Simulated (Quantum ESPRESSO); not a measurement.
# Atomic motion in the optical modes of CaC₂

CaC₂ in the tetragonal space group I4/mmm, a = 3.756 Å and c = 6.273 Å. Drawn are two of the zone-centre modes. The arrows give direction and relative size of each atom's displacement. Modes computed with LDA in Quantum ESPRESSO (a plane-wave cutoff of 1007 eV and 8 × 8 × 8 k-points), at the computed lattice constants.

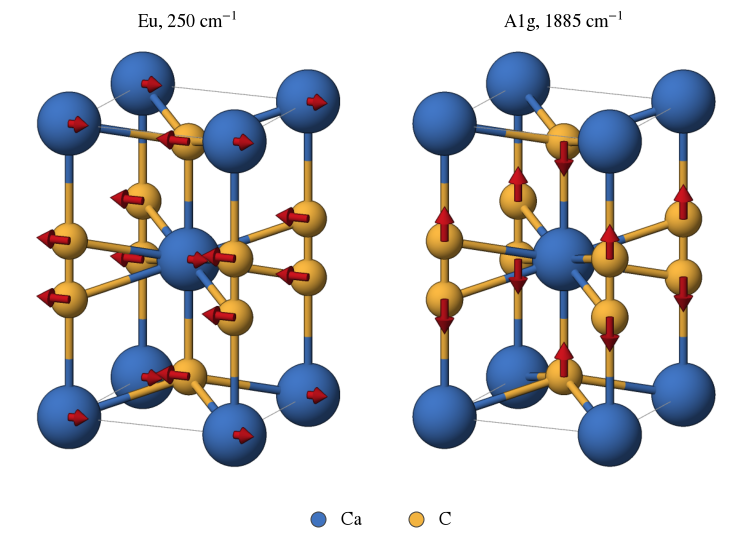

- The Eu mode at 250 cm⁻¹ is twofold, so the motion can also point elsewhere; in it C has 63 % of the kinetic energy.
- The A1g mode at 1885 cm⁻¹: the Ca atom stays at rest and the C atoms move. It is seen in Raman scattering.
- The electric field that a polar vibration sets up near the zone centre splits off a longitudinal mode at a higher frequency, which isn't drawn here.

Whether CaC₂ takes this structure at room conditions isn't tested here.

Wall times in the study that this comes from, which may hold more runs than are used here (LDA, CaC2, 3 atoms, k-mesh 8×8×8, cutoff 74 Ry), on shared hosts:

| program | run | hardware | wall time |
| --- | --- | --- | --- |
| Quantum ESPRESSO's pw.x | SCF | 8 MPI ranks of Arm Neoverse V2 | 9.2 s |
| Quantum ESPRESSO's ph.x | phonons by linear response | 8 MPI ranks of Arm Neoverse V2 | 8.9 min |
| Quantum ESPRESSO's dynmat.x | zone-centre modes, IR and Raman | 1 thread of Arm Neoverse V2 | 0.47 s |

Each time is that of one step. Some steps read the files of earlier runs, which need not all be listed here.

[This study's Quantum ESPRESSO runs used a patched development version (8.0dev).]
